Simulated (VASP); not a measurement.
## Electronic structure of Mo₂C in real space

```xyz
3
Lattice="3.0560 0.0000 0.0000 -1.5280 2.6466 0.0000 0.0000 0.0000 4.6390" Properties=species:S:1:pos:R:3 pbc="T T T"
Mo    1.5280    0.8822    3.4803
Mo    0.0000    1.7644    1.1587
C     0.0000    0.0000    2.3195
```

Space group P-3m1; a structure from a database of computed crystals, not necessarily the ambient phase.

Method: VASP Kohn-Sham DFT of a periodic cell, PBE, VASP PAW PBE potentials, gw, light in VASP 6.6.1.

Core electrons are frozen (PAW), and the valence fields are smoothed inside the atomic spheres.

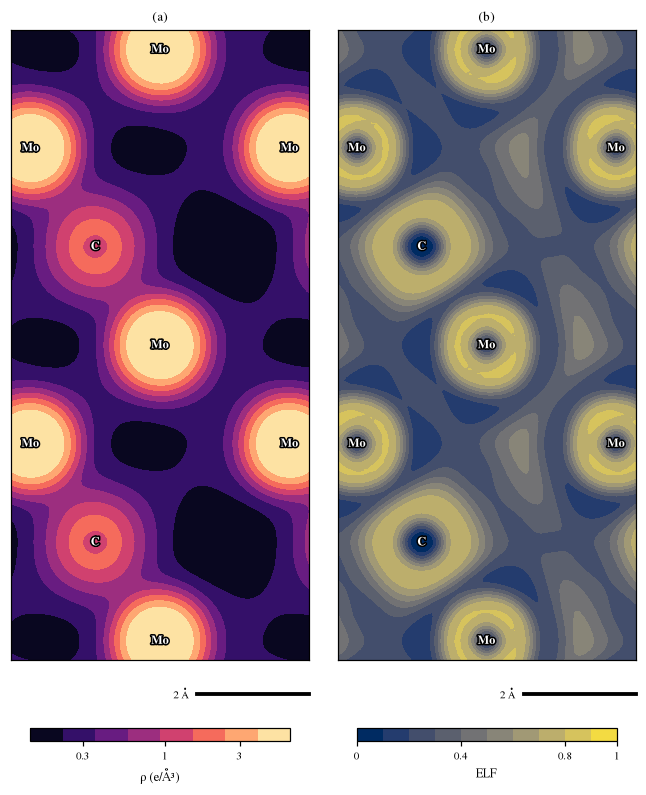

Figure 1. (a) valence pseudo-density; (b) ELF on the (110) plane of the conventional cell.

### Describe what can be read from this map.

The section cuts through Mo and C sites. Mo–C (2.11 Å): ρ at the midpoint is about 0.75 e/Å³; the ELF peaks at about 0.75 in the valence shell of C, 0.6 Å from its nucleus, and drops to about 0.30 between the two atoms. Between the atoms the lowest density in this plane is 0.14 e/Å³. The features right at Mo lie inside the PAW spheres, where the map follows smoothed inner orbitals and isn't to be read closely.

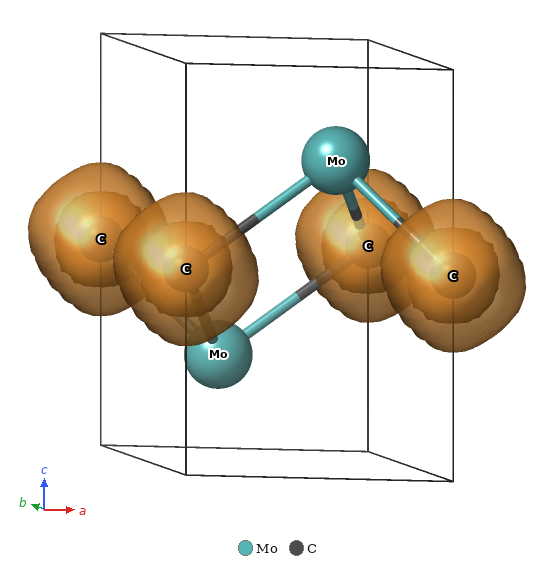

Figure 2. Isosurface of the electron localisation function at 0.7 (orange), seen slightly off an axis. Only the valence region is drawn (cores and ρ < 0.01 e/Å³ removed). Sticks mark near contacts.

### Describe the localisation domains.

The ELF exceeds this value in one region wrapped around C (its valence shell), counted in one cell of 3 atoms. Any copies at cell faces, edges or corners count once.

Timing: the PBE single point behind this (3 atoms in its input) took 9.7 s on one MPI rank of Intel Xeon Platinum 8559C (Emerald Rapids). Launch command: `mpirun -np 1 vasp_std > vasp.out`. The host was shared with other jobs.
